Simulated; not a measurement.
# AlCu3: a response run at many settings, part 2 of 4

The task, for AlCu3: relax the cell, tighten the relaxation for response calculations and vary one setting at a time.

DFT LDA, scalar-relativistic, plane waves, PAW. The steps go on from the part before.

### Step 3. Full relaxation

input.yaml

```yaml
crystal:
  lattice:
    - [3.63737667, 0.0, 0.0]
    - [0.0, 3.63737667, 0.0]
    - [0.0, 0.0, 3.63737667]
  atoms:
    - { symbol: Al, position: [0.0, 0.0, 0.0] }
    - { symbol: Cu, position: [0.5, 0.5, 0.0] }
    - { symbol: Cu, position: [0.5, 0.0, 0.5] }
    - { symbol: Cu, position: [0.0, 0.5, 0.5] }
basis:
  ecutwfc: 420
kpoints:
  mp_grid: { grid: [12, 12, 12] }
hamiltonian:
  xc: lda
scf:
  occupations: { method: gaussian, width: 0.1 }
output:
  forces: true
  stress: true
  eigenvalues: true
  write_density: true
  write_potential: true
  elf: true
  volumetric_format: npy
relax:
  adjacent_minimum: "off"
  f_tol: 0.005
  max_steps: 80
  cell: { stress_tol: 0.05 }
```

Started as:

```console
$ dft run input.yaml --threads 1 --pin off --max-ram 3072MiB --backend cpu --events-out ev --progress --plain --runs-dir out
```

Output:

```text
Warning: RAYON_NUM_THREADS=1 ignored (pool sized by the plan → 1); use --threads N
Engine: dft, x86_64-unknown-linux-gnu
Pseudopotentials: kind: paw
Pseudopotential: Al, paw, valence charge 3, recommended cutoff 420 eV (normal), Al.paw
Pseudopotential: Cu, paw, valence charge 19, recommended cutoff 420 eV (normal), Cu.paw
Functional definition: SPW92
  exchange = slater_x
  correlation = pw_c
Crystal: 4 atoms, lattice volume = 48.124 Å³
Basis set: ecut = 420 eV, 925 PW (Γ)
Bands: 36, of which v1, the nominal top of the filled ones, is band 30 counted from 1 (29 counted from 0)
Symmetry: 48 space group operations
Space group: Pm-3m (ITA 221), of the structure as read, at distance tolerance 3.6e-5 Å
k-points: 84 of 1728
Non-local potential: Al, projectors of the file, l = 0: 2, l = 1: 2, l = 2: 1
Non-local potential: Cu, projectors of the file, l = 0: 3, l = 1: 2, l = 2: 3, l = 3: 1
PAW form: soft (Blöchl's): semilocal exchange-correlation on the pseudo side does not see the compensation charge
PAW frozen core: Al, regenerated for the run's functional, and the local potential with it (the file was generated under x = pbe(κ = 0.804, μ = 0.2195149727645171), c = pbe(β = 0.06672455060314922))
PAW frozen core: Cu, regenerated for the run's functional, and the local potential with it (the file was generated under x = pbe(κ = 0.804, μ = 0.2195149727645171), c = pbe(β = 0.06672455060314922))
PAW one-centre angular grid: Al, 110 points (default); XC on 64 Gauss nodes
PAW one-centre angular grid: Cu, 590 points (default); XC on 64 Gauss nodes
Initial density: superposition of atomic densities (neutral atoms: chi_scale 0, normalization atom), corrected by the library's trained network
Initial wavefunctions: pseudopotential atomic-orbital guess
Functional: x = slater, c = lda
SCF iter   1: F=—  HF=-20180.814474 eV  |F-HF|=—  |Δ(HF+E_count)|=         —  Δρ=1.42e-2  dr2=3.72e-2  ethr=1.77e-3  ⟨swp⟩=5.4  Hψ=10802  notcnv=0  defer=33
preconditioner: auto → Kerker (q_TF=auto, 2.830 Å⁻¹)  [metal: Δε(μ)=0.020 eV  Ē_g=8.924 eV  σ=0.100 eV  W_gap=0.11  n_scr=18 (ndim 8)  ℏωp=32.1 eV  f_vac=0.000  D(μ)=1.07/eV (n_scr^D=6)]
SCF iter   2: F=—  HF=-20180.803051 eV  |F-HF|=—  |Δ(HF+E_count)|=   1.14e-2  Δρ=2.35e-3  dr2=2.67e-3  ethr=6.20e-5  ⟨swp⟩=2.2  Hψ=5682  notcnv=0  defer=98
SCF iter   3: F=—  HF=-20180.802410 eV  |F-HF|=—  |Δ(HF+E_count)|=   6.41e-4  Δρ=1.95e-3  dr2=1.03e-3  ethr=4.45e-6  ⟨swp⟩=2.4  Hψ=4566  notcnv=0  defer=98
SCF iter   4: F=—  HF=-20180.802153 eV  |F-HF|=—  |Δ(HF+E_count)|=   2.57e-4  Δρ=3.10e-4  dr2=5.66e-5  ethr=1.72e-6  ⟨swp⟩=1.4  Hψ=2973  notcnv=0  defer=98
SCF iter   5: F=—  HF=-20180.802138 eV  |F-HF|=—  |Δ(HF+E_count)|=   1.50e-5  Δρ=5.96e-5  dr2=3.16e-6  ethr=9.44e-8  ⟨swp⟩=2.0  Hψ=3931  notcnv=0  defer=98
SCF iter   6: F=—  HF=-20180.802138 eV  |F-HF|=—  |Δ(HF+E_count)|=   6.55e-8  Δρ=2.21e-5  dr2=2.36e-7  ethr=5.27e-9  ⟨swp⟩=2.0  Hψ=4476  notcnv=0  defer=98
SCF iter   7: F=-20180.802138 eV  HF=-20180.802138 eV  |F-HF|=3.81e-8  |Δ(HF+E_count)|=   3.82e-8  Δρ=7.81e-6  dr2=3.82e-8  ethr=1.67e-10  ⟨swp⟩=10.8  Hψ=19494  notcnv=0
SCF 1 converged in 7 iterations: F = -20180.802138 eV  dr2 = 3.82e-8
relax step   1: F+E_penalty+E_count = -20180.80213814 eV  Δ(F+E_penalty+E_count) = +0.000e0 eV  max|allowed force component| = 6.148e-29 eV/Å  Δτ_max = 0.0000 Å  P = -6.107 GPa  Ω = 48.124 Å³  (7 SCF iters, dr2 threshold 1.00e-7 eV, accepted)
Crystal: 4 atoms, lattice volume = 47.008 Å³
Initial density: handed on by an earlier stage of this run
Initial wavefunctions: those handed on with the density
iter 1 solved again at ethr=6.13e-5 eV; its pass at ethr=3.10e-3 eV (dr2=3.68e-2 eV) is discarded
SCF iter   1: F=—  HF=-20180.841073 eV  |F-HF|=—  |Δ(HF+E_count)|=         —  Δρ=1.05e-2  dr2=3.70e-2  ethr=6.13e-5  ⟨swp⟩=1.3  Hψ=13200  notcnv=0
preconditioner: auto → Kerker (q_TF=auto, 2.842 Å⁻¹)  [metal: Δε(μ)=0.038 eV  Ē_g=9.063 eV  σ=0.100 eV  W_gap=0.20  n_scr=18 (ndim 8)  ℏωp=32.5 eV  f_vac=0.000  D(μ)=1.13/eV (n_scr^D=6)]
SCF iter   2: F=—  HF=-20180.834911 eV  |F-HF|=—  |Δ(HF+E_count)|=   6.16e-3  Δρ=2.08e-3  dr2=2.59e-3  ethr=6.13e-5  ⟨swp⟩=2.0  Hψ=4078  notcnv=0
SCF iter   3: F=—  HF=-20180.833829 eV  |F-HF|=—  |Δ(HF+E_count)|=   1.08e-3  Δρ=1.61e-3  dr2=1.44e-3  ethr=4.31e-6  ⟨swp⟩=2.5  Hψ=4539  notcnv=0
SCF iter   4: F=—  HF=-20180.833582 eV  |F-HF|=—  |Δ(HF+E_count)|=   2.47e-4  Δρ=4.14e-4  dr2=8.21e-5  ethr=2.40e-6  ⟨swp⟩=2.0  Hψ=3891  notcnv=0
SCF iter   5: F=—  HF=-20180.833604 eV  |F-HF|=—  |Δ(HF+E_count)|=   2.20e-5  Δρ=8.80e-5  dr2=6.96e-6  ethr=1.37e-7  ⟨swp⟩=2.0  Hψ=4510  notcnv=0
SCF iter   6: F=—  HF=-20180.833604 eV  |F-HF|=—  |Δ(HF+E_count)|=   2.99e-7  Δρ=2.43e-5  dr2=6.66e-7  ethr=1.16e-8  ⟨swp⟩=2.2  Hψ=4466  notcnv=0
SCF iter   7: F=-20180.833603 eV  HF=-20180.833603 eV  |F-HF|=1.17e-8  |Δ(HF+E_count)|=   2.95e-7  Δρ=7.88e-6  dr2=2.65e-8  ethr=6.67e-10  ⟨swp⟩=8.8  Hψ=20867  notcnv=0
SCF 2 converged in 7 iterations: F = -20180.833603 eV  dr2 = 2.65e-8
  Residual-converged pass: ⟨swp⟩=1.0  Hψ=3361  notcnv=0  max |occ|·‖R‖ = 7.1e-9 eV (tolerance 1.0e-8 eV)  dr2=2.65e-8  dr2_onsite=2.02e-8  max |Δocc| = 5.9e-11
relax step   2: F+E_penalty+E_count = -20180.83360322 eV  Δ(F+E_penalty+E_count) = -3.147e-2 eV  max|allowed force component| = 3.354e-29 eV/Å  Δτ_max = 0.0000 Å  P = -2.670 GPa  Ω = 47.008 Å³  energy of the carried Pulay correction = +6.208e-4 eV  (7 SCF iters, dr2 threshold 4.00e-7 eV, accepted)
Crystal: 4 atoms, lattice volume = 46.176 Å³
Basis set: ecut = 420 eV, 895 PW (Γ)
iter 1 solved again at ethr=3.54e-5 eV; its pass at ethr=3.10e-3 eV (dr2=2.13e-2 eV) is discarded
SCF iter   1: F=—  HF=-20180.844922 eV  |F-HF|=—  |Δ(HF+E_count)|=         —  Δρ=8.01e-3  dr2=2.12e-2  ethr=3.54e-5  ⟨swp⟩=1.1  Hψ=13187  notcnv=0
preconditioner: auto → Kerker (q_TF=auto, 2.850 Å⁻¹)  [metal: Δε(μ)=0.005 eV  Ē_g=9.218 eV  σ=0.100 eV  W_gap=0.03  n_scr=18 (ndim 8)  ℏωp=32.8 eV  f_vac=0.000  D(μ)=1.14/eV (n_scr^D=6)]
SCF iter   2: F=—  HF=-20180.841346 eV  |F-HF|=—  |Δ(HF+E_count)|=   3.58e-3  Δρ=1.59e-3  dr2=1.49e-3  ethr=3.54e-5  ⟨swp⟩=2.1  Hψ=3921  notcnv=0
SCF iter   3: F=—  HF=-20180.840707 eV  |F-HF|=—  |Δ(HF+E_count)|=   6.39e-4  Δρ=1.24e-3  dr2=8.46e-4  ethr=2.48e-6  ⟨swp⟩=2.2  Hψ=4379  notcnv=0
SCF iter   4: F=—  HF=-20180.840562 eV  |F-HF|=—  |Δ(HF+E_count)|=   1.45e-4  Δρ=3.25e-4  dr2=4.95e-5  ethr=1.41e-6  ⟨swp⟩=2.0  Hψ=3911  notcnv=0
SCF iter   5: F=—  HF=-20180.840577 eV  |F-HF|=—  |Δ(HF+E_count)|=   1.48e-5  Δρ=6.82e-5  dr2=4.25e-6  ethr=8.25e-8  ⟨swp⟩=2.0  Hψ=4518  notcnv=0
SCF iter   6: F=-20180.840576 eV  HF=-20180.840576 eV  |F-HF|=3.14e-7  |Δ(HF+E_count)|=   2.78e-7  Δρ=1.90e-5  dr2=3.83e-7  ethr=6.67e-10  ⟨swp⟩=6.4  Hψ=20260  notcnv=0
SCF 3 converged in 6 iterations: F = -20180.840576 eV  dr2 = 3.83e-7
relax step   3: F+E_penalty+E_count = -20180.84057597 eV  Δ(F+E_penalty+E_count) = -6.973e-3 eV  max|allowed force component| = 1.124e-29 eV/Å  Δτ_max = 0.0000 Å  P = +0.215 GPa  Ω = 46.176 Å³  energy of the carried Pulay correction = +1.093e-3 eV  (6 SCF iters, dr2 threshold 4.00e-7 eV, accepted)
Crystal: 4 atoms, lattice volume = 46.237 Å³
iter 1 solved again at ethr=2.02e-7 eV; its pass at ethr=3.10e-3 eV (dr2=1.21e-4 eV) is discarded
SCF iter   1: F=—  HF=-20180.840613 eV  |F-HF|=—  |Δ(HF+E_count)|=         —  Δρ=5.87e-4  dr2=1.12e-4  ethr=2.02e-7  ⟨swp⟩=1.1  Hψ=10212  notcnv=0
preconditioner: auto → Kerker (q_TF=auto, 2.849 Å⁻¹)  [metal: Δε(μ)=0.051 eV  Ē_g=9.272 eV  σ=0.100 eV  W_gap=0.27  n_scr=18 (ndim 8)  ℏωp=32.8 eV  f_vac=0.001  D(μ)=1.06/eV (n_scr^D=6)]
SCF iter   2: F=—  HF=-20180.840585 eV  |F-HF|=—  |Δ(HF+E_count)|=   2.81e-5  Δρ=1.14e-4  dr2=6.79e-6  ethr=1.87e-7  ⟨swp⟩=2.1  Hψ=3892  notcnv=0
SCF iter   3: F=—  HF=-20180.840582 eV  |F-HF|=—  |Δ(HF+E_count)|=   3.05e-6  Δρ=8.54e-5  dr2=3.70e-6  ethr=1.13e-8  ⟨swp⟩=2.1  Hψ=4217  notcnv=0
SCF iter   4: F=—  HF=-20180.840581 eV  |F-HF|=—  |Δ(HF+E_count)|=   5.65e-7  Δρ=2.39e-5  dr2=1.60e-7  ethr=6.17e-9  ⟨swp⟩=2.0  Hψ=3953  notcnv=0
iter 5 did not close the SCF: its close was put off for the readings that it lacked (scf_convergence_deferred on its scf_iter line)
SCF iter   5: F=-20180.840581 eV  HF=-20180.840581 eV  |F-HF|=9.55e-9  |Δ(HF+E_count)|=   1.28e-7  Δρ=4.86e-6  dr2=1.56e-8  ethr=2.67e-10  ⟨swp⟩=2.0  Hψ=4603  notcnv=0
SCF iter   6: F=-20180.840581 eV  HF=-20180.840581 eV  |F-HF|=1.00e-9  |Δ(HF+E_count)|=   1.70e-9  Δρ=9.97e-7  dr2=1.10e-9  ethr=2.60e-11  ⟨swp⟩=4.6  Hψ=15906  notcnv=0
SCF 4 converged in 6 iterations: F = -20180.840581 eV  dr2 = 1.10e-9
relax step   4: F+E_penalty+E_count = -20180.84058136 eV  Δ(F+E_penalty+E_count) = -5.386e-6 eV  max|allowed force component| = 1.298e-29 eV/Å  Δτ_max = 0.0000 Å  P = -0.005 GPa  Ω = 46.237 Å³  energy of the carried Pulay correction = +1.058e-3 eV  (6 SCF iters, dr2 threshold 1.16e-7 eV, accepted)
Initial wavefunctions: pseudopotential atomic-orbital guess (no wavefunctions were taken with the density)
iter 1 solved again at ethr=6.49e-9 eV; its pass at ethr=3.10e-3 eV (dr2=3.89e-6 eV) is discarded
SCF iter   1: F=—  HF=-20180.839574 eV  |F-HF|=—  |Δ(HF+E_count)|=         —  Δρ=9.24e-5  dr2=5.11e-7  ethr=6.49e-9  ⟨swp⟩=3.4  Hψ=19204  notcnv=0
preconditioner: auto → Kerker (q_TF=auto, 2.849 Å⁻¹)  [metal: Δε(μ)=0.050 eV  Ē_g=9.269 eV  σ=0.100 eV  W_gap=0.26  n_scr=18 (ndim 8)  ℏωp=32.8 eV  f_vac=0.001  D(μ)=1.07/eV (n_scr^D=6)]
SCF iter   2: F=—  HF=-20180.839574 eV  |F-HF|=—  |Δ(HF+E_count)|=   6.12e-9  Δρ=4.50e-5  dr2=1.12e-7  ethr=8.51e-10  ⟨swp⟩=1.0  Hψ=3024  notcnv=0
SCF iter   3: F=—  HF=-20180.839574 eV  |F-HF|=—  |Δ(HF+E_count)|=   6.62e-9  Δρ=1.30e-5  dr2=2.05e-8  ethr=1.87e-10  ⟨swp⟩=2.0  Hψ=4142  notcnv=0
SCF iter   4: F=—  HF=-20180.839574 eV  |F-HF|=—  |Δ(HF+E_count)|=   7.12e-9  Δρ=1.46e-6  dr2=6.94e-10  ethr=3.42e-11  ⟨swp⟩=2.6  Hψ=5197  notcnv=0
SCF iter   5: F=—  HF=-20180.839574 eV  |F-HF|=—  |Δ(HF+E_count)|=  2.07e-10  Δρ=2.56e-7  dr2=2.02e-11  ethr=1.16e-12  ⟨swp⟩=1.1  Hψ=3047  notcnv=0
SCF iter   6: F=-20180.839574 eV  HF=-20180.839574 eV  |F-HF|=0.00e0  |Δ(HF+E_count)|=  1.09e-11  Δρ=8.50e-8  dr2=3.08e-12  ethr=1.00e-12  ⟨swp⟩=5.1  Hψ=12569  notcnv=0
SCF 5 converged in 6 iterations: F = -20180.839574 eV  dr2 = 3.08e-12
relax step   5: F+E_penalty+E_count = -20180.83957441 eV  Δ(F+E_penalty+E_count) = +1.007e-3 eV  max|allowed force component| = 1.107e-29 eV/Å  Δτ_max = 0.0000 Å  P = -0.008 GPa  Ω = 46.237 Å³  stress off target by 7.83e-3 GPa  SCF on the basis re-selected at this cell (its energy is not comparable with the rows above)  (6 SCF iters)
basis re-selected at this cell: Δ(F+E_penalty+E_count) = +1.007e-3 eV, ΔP = -0.002 GPa vs the last step (what re-selecting the basis moved, of the pressure what is left beyond the Pulay correction that the steps carried, after the strain that the cell walked since its last selection, with what the two solves' SCF thresholds leave and, on support functions, any second-order correction that the steps lacked; it is no measure of the basis error at this ecutwfc). The dense FFT grid was sized anew with the basis: this SCF ran on 24×24×24 points, the steps before it on 25×25×25, so part of this shift can come from that change (see relax.cell in the input reference). This SCF's stress stands 7.83e-3 GPa from its target on what of the cell is left free (relax.cell.stress_tol is 5.00e-2 GPa) and its largest allowed force component is 1.11e-29 eV/Å (relax.f_tol is 5.00e-3 eV/Å): within both
SCF converged after 6 iterations
Free energy (F): -20180.839574 eV
Harris-Foulkes:  -20180.839574 eV  (|F-HF|=0.00e0)
Internal energy: -20180.834225 eV  (E = F + TS)
E sigma→0 (E₀):  -20180.836900 eV
Entropy (-TS):   -0.005349 eV (-1.337 meV/atom)
Fermi energy:    15.874402 eV
--- Per-component energies (eV) ---
  E_band       = -1125.133722
  E_kinetic    = 929.817766
  E_local      = -13739.702373  (includes V_loc(G=0)·N_el)
  E_nonlocal   = 1187.564829
  E_hartree    = 6114.633916
  E_xc         = -310.860345
  E_vxc        = -381.488681  (∫ρ·V_xc dr)
  E_paw        = -5217.883976  (= ΣΔE_a)
  E_vpaw       = -1350.593679  (= ΣTr[D̂ρ^β])
  E_aug_tail   = 0.000673  (compensation charges beyond the density's cutoff)
  E_ewald      = -9145.809413
  E_core_change = 1.404697  (= ΣΔE_core)
  E_smearing   = -0.005349  (= −TS)
  E_closure    = 0.000000  (closes the sum)
  Σ components = -20180.839574   (vs F -20180.839574, Δ=0.00e0)
--- Forces (eV/Å), atoms counted from 1 ---
  atom   1  Al     0.00000000     0.00000000    -0.00000000
  atom   2  Cu     0.00000000     0.00000000     0.00000000
  atom   3  Cu     0.00000000     0.00000000     0.00000000
  atom   4  Cu     0.00000000    -0.00000000     0.00000000
  max |Σ_I F_I| component: 4.51e-29 eV/Å
--- Stress (GPa, compression-positive) ---
       -0.007831      -0.000000       0.000000
       -0.000000      -0.007831       0.000000
        0.000000       0.000000      -0.007831
  P = ⅓ Tr σ = -0.0078 GPa (-0.078 kbar)
--- Band table (eV; the first three rows and the last of 84) ---
  k-point 0: bands = ["-96.5624", "-96.5467", "-96.5467", "-54.4218", "-54.4218", "-54.4218", "-54.3989", "-54.3989", "-54.3989", "-54.2709", "-54.2709", "-54.2709", "4.8667", "10.1932", "10.7988", "10.7988", "11.0721", "11.0721", "11.0721", "12.5785", "12.5785", "12.5785", "13.2769", "13.2769", "13.5256", "13.7753", "13.7753", "13.7753", "15.5328", "15.5328", "15.5328", "20.4254", "20.4254", "21.2444", "26.5963", "26.5963"]
  k-point 1: bands = ["-96.5622", "-96.5469", "-96.5467", "-54.4213", "-54.4213", "-54.4212", "-54.3991", "-54.3991", "-54.3989", "-54.2717", "-54.2713", "-54.2713", "4.9500", "10.2173", "10.7639", "10.8446", "11.0851", "11.0851", "11.0889", "12.5525", "12.5525", "12.5610", "13.2430", "13.2777", "13.5008", "13.6513", "13.6513", "13.7754", "15.0767", "15.7485", "15.7485", "20.4397", "20.7493", "21.5836", "26.1317", "26.1317"]
  k-point 2: bands = ["-96.5615", "-96.5476", "-96.5467", "-54.4197", "-54.4197", "-54.4193", "-54.3997", "-54.3997", "-54.3991", "-54.2738", "-54.2722", "-54.2722", "5.1984", "10.2516", "10.6607", "10.9766", "11.1227", "11.1227", "11.1372", "12.4798", "12.4798", "12.5112", "13.1374", "13.2775", "13.3952", "13.3952", "13.4292", "13.7755", "14.1695", "16.2793", "16.2793", "20.4829", "21.0117", "22.8680", "24.8694", "24.8694"]
  k-point 83: bands = ["-96.5519", "-96.5519", "-96.5519", "-54.4392", "-54.4392", "-54.4392", "-54.3709", "-54.3709", "-54.3709", "-54.3510", "-54.2492", "-54.2492", "9.1658", "10.4905", "10.4905", "10.4905", "12.0536", "12.0536", "12.0536", "12.6940", "12.6940", "12.6940", "12.8083", "12.8083", "12.8126", "12.8126", "12.8126", "13.5929", "13.5929", "13.5929", "14.3001", "17.3960", "17.7253", "17.7253", "17.7253", "32.7079"]
--- Relaxed structure (4 steps of the walk, 4 accepted, 1 SCFs on fresh bases) ---
  F+E_penalty+E_count = -20180.83957441 eV   max|allowed force component| = 1.107e-29 eV/Å   (the final SCF, on the basis selected at the relaxed cell)
  cell:  # Å, volume = 46.2372 Å³
    - [3.589195755673679, 3.972230510298674e-34, 1.4765462906968807e-33]
    - [1.488583352849301e-33, 3.589195755673679, 0.0]
    - [1.4765462906968807e-33, 0.0, 3.589195755673679]
  atoms:
    - { symbol: Al, position: [-2.233757372414453e-35, 1.2892365081546502e-35, 1.792521348252524e-36] }
    - { symbol: Cu, position: [0.5, 0.5, -1.516748833150625e-36] }
    - { symbol: Cu, position: [0.5, -4.757075885684221e-36, 0.5] }
    - { symbol: Cu, position: [4.136587726773363e-36, 0.5, 0.5] }
```

Run time: 22 s. Hardware: 1 thread of Intel Xeon 6975P-C (Granite Rapids), shared host; peak memory 0.45 GiB.

Step by step:

| step | energy from step 1 (eV/cell) | largest force component (eV/Å) | pressure (GPa) | volume (Å³) |
| --- | --- | --- | --- | --- |
| 1 | 0.0000 | 0.0000 | -6.11 | 48.12 |
| 2 | -0.0315 | 0.0000 | -2.67 | 47.01 |
| 3 | -0.0384 | 0.0000 | 0.22 | 46.18 |
| 4 | -0.0384 | 0.0000 | -0.01 | 46.24 |
| 5 | -0.0374 | 0.0000 | -0.01 | 46.24 |

Step 1 is the start. Step 5 repeats the geometry before it on a plane-wave basis chosen anew for that cell, so its energy need not be comparable with the rows above.

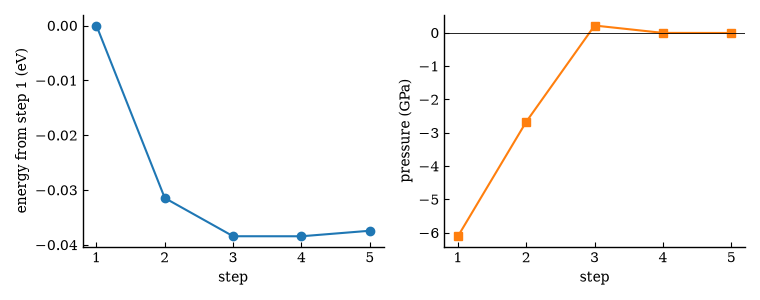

Energy and pressure along the relaxation.

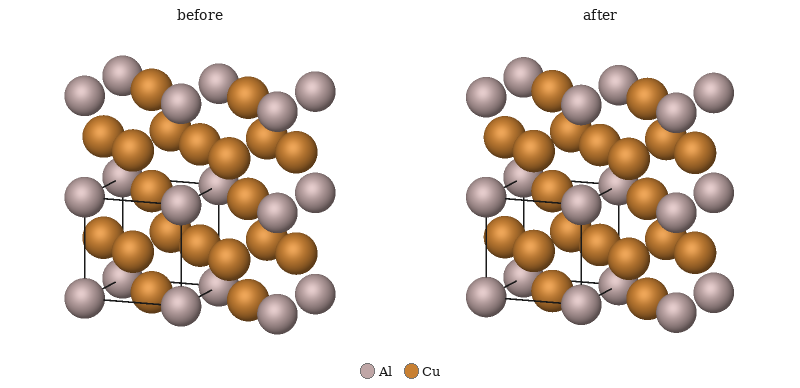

The structure before (left) and after (right) the relaxation, drawn at the same scale. The change is too small to see at this scale.

|  | before | after | change |
| --- | --- | --- | --- |
| a (Å) | 3.637 | 3.589 | -1.3 % |
| b (Å) | 3.637 | 3.589 | -1.3 % |
| c (Å) | 3.637 | 3.589 | -1.3 % |
| volume (Å³/atom) | 12.03 | 11.56 | -3.9 % |
| shortest distance (Å) | 2.572 | 2.538 | -1.3 % |
| space group (0.01 Å) | Pm-3m | Pm-3m | same |

Forces and stress were held to the start's 48 operations: a distortion of lower symmetry was not tested.

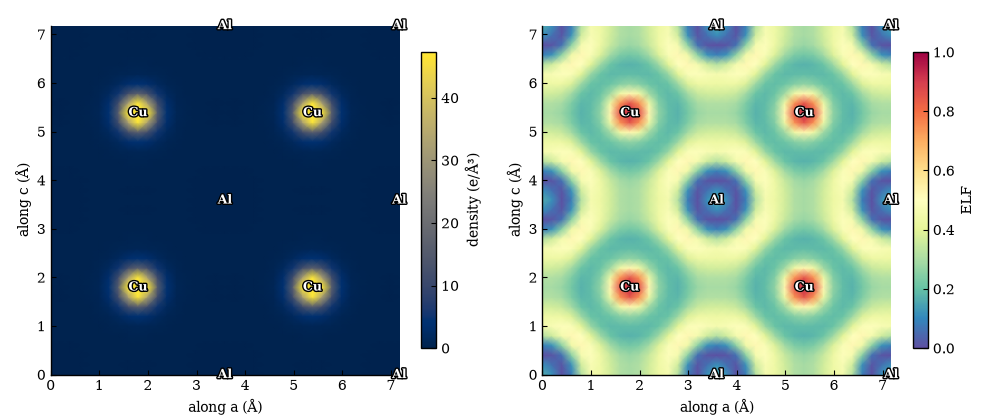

Density (left) and ELF (right) in a lattice plane of the grid's cell (edges 3.59 and 3.59 Å, at 0.000 of the third edge), which holds Al and Cu. Only atoms in the plane are labelled; the density scale stops at 47.31 e/Å³. Both are smooth fields of the valence electrons: close to the nuclei they are not physical.

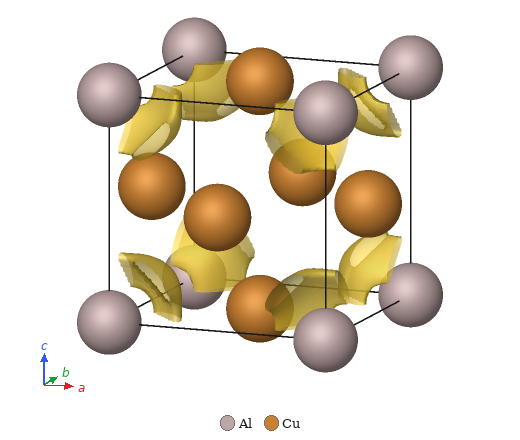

Surface of ELF = 0.49, drawn in one cell.

Maxima of ELF outside the ion cores: 0.55 beside Al, off the lines to its neighbours, 1.0 Å from Al.

[end of part 2 of 4]
